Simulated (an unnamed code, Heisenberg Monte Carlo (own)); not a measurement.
# BaMn2Bi2: checking a spin model with pencil and paper

The couplings of BaMn2Bi2 come from one DFT run. What ordering temperature do they give in mean field, and can the program's values be reproduced by hand?

Program: the unnamed code. Level of theory: PBE; plane-wave spin-polarised DFT, collinear, PAW, exchange couplings from one run's states; PAW set soft_1. Results are calculated unless marked as measured.

**What experiment says.**

For BaMn2Bi2, ThCr2Si2-type tetragonal (single crystal of about 100 mg), “Magnetic structure and spin excitations in BaMn2Bi2” (2013, arxiv:1310.7317) gives, by single-crystal neutron diffraction: ordering temperature (Neel temperature from (101) magnetic reflection) 387.2 ± 0.4 K.

**1. The starting structure**

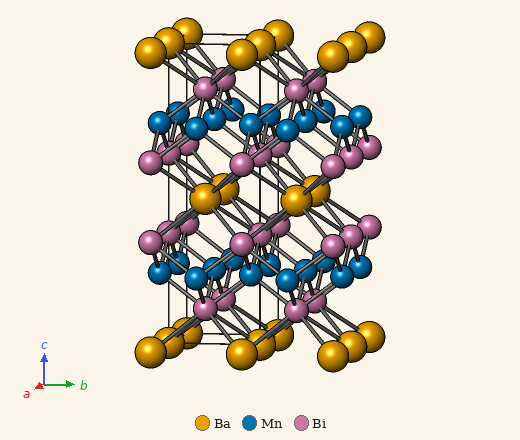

The starting structure, seen slightly off an axis (barium orange, manganese blue, bismuth pink). 2×2×1 cells are drawn. This picture shows the conventional cell, with its axes. Some periodic images of atoms are drawn too.

Coordinates:

```cif
data_structure
_symmetry_space_group_name_H-M 'I4/mmm'
_symmetry_Int_Tables_number 139
_cell_length_a 4.4926
_cell_length_b 4.4926
_cell_length_c 14.5564
_cell_angle_alpha 90.000
_cell_angle_beta 90.000
_cell_angle_gamma 90.000
_cell_volume 293.79
loop_
_atom_site_label
_atom_site_type_symbol
_atom_site_symmetry_multiplicity
_atom_site_Wyckoff_symbol
_atom_site_fract_x
_atom_site_fract_y
_atom_site_fract_z
_atom_site_occupancy
Ba1 Ba 2 a 0.00000 0.00000 0.00000 1
Mn1 Mn 4 d 0.50000 0.00000 0.25000 1
Bi1 Bi 4 e 0.00000 0.00000 0.36679 1
```

**2. The couplings**

input.yaml reads:

```yaml
crystal:
  lattice:
    - [-2.2462852742, 2.2462852742, 7.2781801451]
    - [2.2462852742, -2.2462852742, 7.2781801451]
    - [2.2462852742, 2.2462852742, -7.2781801451]
  atoms:
    - { symbol: Ba, position: [0.0, 0.0, 0.0] }
    - { symbol: Mn, position: [0.25, 0.75, 0.5], spin: 3.9 }
    - { symbol: Mn, position: [0.75, 0.25, 0.5], spin: -3.9 }
    - { symbol: Bi, position: [0.366788, 0.366788, 0.0] }
    - { symbol: Bi, position: [0.633212, 0.633212, 0.0] }
magnetization:
  spin_polarized: true
kpoints:
  mp_grid: { grid: [10, 10, 10] }
  band_path:
    path:
      - [0.0, 0.0, 0.0]
      - [0.0, 0.0, 0.5]
      - [0.25, 0.25, 0.25]
      - [0.0, 0.5, 0.0]
      - [0.0, 0.0, 0.0]
      - [0.5, 0.5, -0.5]
      - [0.2738135546, 0.7261864454, -0.2738135546]
    npoints: 11
hamiltonian:
  xc: pbe
  pseudopotentials: { kind: paw, paw: { folder: soft_1 } }
scf:
  occupations: { method: fermi_dirac, width: 0.05 }
  lower_state_search: "off"
output:
  write_bands: true
  eigenstates:
    nscf_kmesh: { grid: [10, 10, 10] }
    top_band: c70
    exchange_couplings: { magnetic: [{ species: Mn }] }
checkpoint:
  read: ground.run
```

Command:

```sh
$ dft run input.yaml --threads 4 --pin off --max-ram 8192MiB --backend cpu --events-out ev --progress --plain --runs-dir out
```

Numbers of over 12 decimals in the logs are rounded to 6 here.

What it wrote:

```text
[...]
k-point 0 ↑: bands = [... 31 lower, 8.7820, 10.0838, 10.0838, 10.3332, 10.7460, 10.8667, 11.4700, 11.5095, ... 8 higher]
  k-point 1 ↑: bands = [... 31 lower, 8.7234, 9.5726, 9.6958, 10.3191, 10.9709, 10.9987, 11.4715, 11.7073, ... 8 higher]
  k-point 2 ↑: bands = [... 31 lower, 8.4900, 9.0550, 9.1569, 10.2901, 10.9361, 11.1732, 11.4753, 11.6113, ... 8 higher]
  k-point 101 ↓: bands = [... 31 lower, 8.8576, 8.8576, 10.0815, 10.0815, 10.5433, 10.6220, 11.4710, 11.6434, ... 8 higher]
[key lines of the parts left out:]
SCF converged after 3 iterations
Magnetization: 0.0000 μB (35.0000 up, 35.0000 down)
Free energy (F): -38546.870658 eV
Fermi energy:    10.428587 eV
```

Wall time 33 min (4 threads of Arm Neoverse V2, shared host); peak memory 4.8 GiB; 2.2 h of CPU time.

This run about the antiferromagnetic state, at constrained moments, gave the couplings below. The convention is E = −Σ J_ij e_i·e_j over ordered pairs of unit vectors, so every pair counts twice and J > 0 favours parallel moments. The Mn atoms that carry the moments see the same couplings, so one of them stands for all; s is +1 for neighbours whose moment is parallel in this state and −1 for opposed ones.

| distance (Å) | neighbours z | s | J (meV) |
| --- | --- | --- | --- |
| 3.18 | 4 | -1 | -39.7 |
| 4.49 | 4 | +1 | -13.5 |
| 6.35 | 4 | +1 | 0.0654 |
| 7.10 | 8 | -1 | 0.469 |
| 7.28 | 2 | -1 | -6.08 |
| 7.94 | 8 | +1 | -1.01 |
| 8.55 | 4 | -1 | -0.931 |
| 8.55 | 4 | -1 | -0.128 |

Shells beyond 8.55 Å are left out: from this cut on the running sum stays, over the next shells, within 2.5 % of the sum out to 11.6 Å, so closeness to the program's value is partly built in; the exercise shows the formula.

**3. Mean-field temperature**

In mean field each spin sees h = 2 J₀ m along its own direction, with J₀ = Σ z s J (the 2 comes from counting each pair twice). For classical unit spins m = coth x − 1/x with x = h/k_BT, which is x/3 for small x, so order sets in at k_BT = 2 J₀/3.

| distance (Å) | z × s × J | term (meV) | running J₀ (meV) | 2 J₀/3k_B (K) |
| --- | --- | --- | --- | --- |
| 3.18 | 4 × (-1) × (-39.7) | 159 | 159 | 1229 |
| 4.49 | 4 × (+1) × (-13.5) | -54 | 105 | 811 |
| 6.35 | 4 × (+1) × (0.0654) | 0.262 | 105 | 813 |
| 7.10 | 8 × (-1) × (0.469) | -3.75 | 101 | 784 |
| 7.28 | 2 × (-1) × (-6.08) | 12.2 | 113 | 878 |
| 7.94 | 8 × (+1) × (-1.01) | -8.08 | 105 | 815 |
| 8.55 | 4 × (-1) × (-0.931) | 3.72 | 109 | 844 |
| 8.55 | 4 × (-1) × (-0.128) | 0.512 | 110 | 848 |

With k_B = 0.08617 meV/K: T = 2 × 109.6 / (3 × 0.08617) = 848 K. The program, summing all shells, gives 850 K.

**4. Energies of other orders**

The energy of a collinear order is −Σ z s J a spin, with the signs s of that order. Summed by program over every pair out to 11.6 Å, against the free energies of self-consistent runs at a smearing of 0.05 eV (meV a magnetic atom, above «antiferro +−»; q in fractions of the reciprocal vectors of the smallest cell):

| typed order | from the couplings | self-consistent | largest moment (μB) |
| --- | --- | --- | --- |
| antiferro q=(0,0,1/2) +−+− | 62.2 | 107 | 3.90 |
| antiferro q=(0,1/2,0) +−+− | 112 | 135 | 3.91 |
| ferro ++ | 342 | 274 | 3.89 |

**5. Outcome**

```
J₀ from the table                     : 110 meV
mean-field temperature by hand        : 848 K
mean-field temperature of the program : 850 K
```

**Reading.** The table gives J₀ = 110 meV and a mean-field temperature of 848 K, 0.26 % from the program's value. Summed by distance, the neighbours at 3.18 Å support the order most, with 159 meV. The negative terms, 3 of 8, work against the order and lower J₀ by 65.8 meV together. The couplings miss the energies of the other orders by up to 42 %; leaving out the last 1 Å of pairs moves the sums by up to 0.416 meV. Fluctuations lower the estimate: 301 K by Tyablikov, 396 K by Monte Carlo (own code), smoothed heat-capacity peak and 443 K by its susceptibility peak, against 850 K in mean field.

To bear in mind: The temperatures are classical; quantum spins would order higher, so which level comes nearest to experiment can rest on a cancellation. On simple test lattices, Monte Carlo cells of this size put the heat-capacity peak about 5 % under the transition. This exercise is set only for crystals whose listed pairs give the program's mean-field value within 4 %, so that agreement is no test of the method. Temperatures are for classical spins of fixed length. The cell is a computed entry of a database, at its computed volume; whether it is the phase that this substance takes at low temperature was not checked, so the results belong to this structure alone. The program's own search for lower states was off in the run that this rests on.

Computed beside measured:

```
                quantity  measured  mean field, by hand      Tyablikov  Monte Carlo (own code), smoothed heat-capacity peak  its susceptibility peak
ordering temperature (K)     387.2       848 (+119.0 %)  301 (-22.3 %)                                         396 (+2.3 %)            443 (+14.4 %)
```

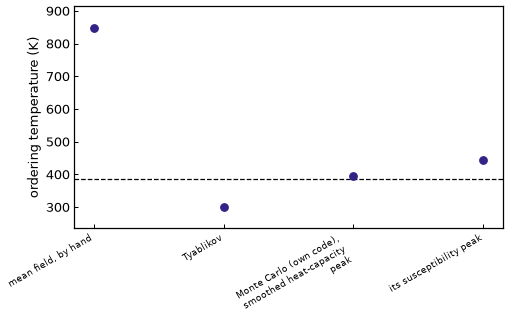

The ordering temperature by level; the dashed line is the measured value.

Measured values from arxiv:1310.7317 (2013).

**Verdict.** For the ordering temperature, of the levels listed nearest comes Monte Carlo (own code), smoothed heat-capacity peak (+2.3 %, good agreement) and farthest mean field, by hand (+119.0 %, a clear miss). No cell relaxation is part of this session.

[Logs and program files are shortened in this print: banners, set-up blocks, solver, clock and traceback lines can be left out without a mark of their own.]

[Logs are printed without paths, hosts, clocks, repeated set-up lines and the standing remarks that a program may print on its own settings, such as how far it seeks lower states.]

[Hosts, paths, dates, database ids (printed as entryN), source tags and the programs' standing remarks are cut or masked in the printed files.]

[Where a cell is said to come from a database of computed structures, the database is the Materials Project.]
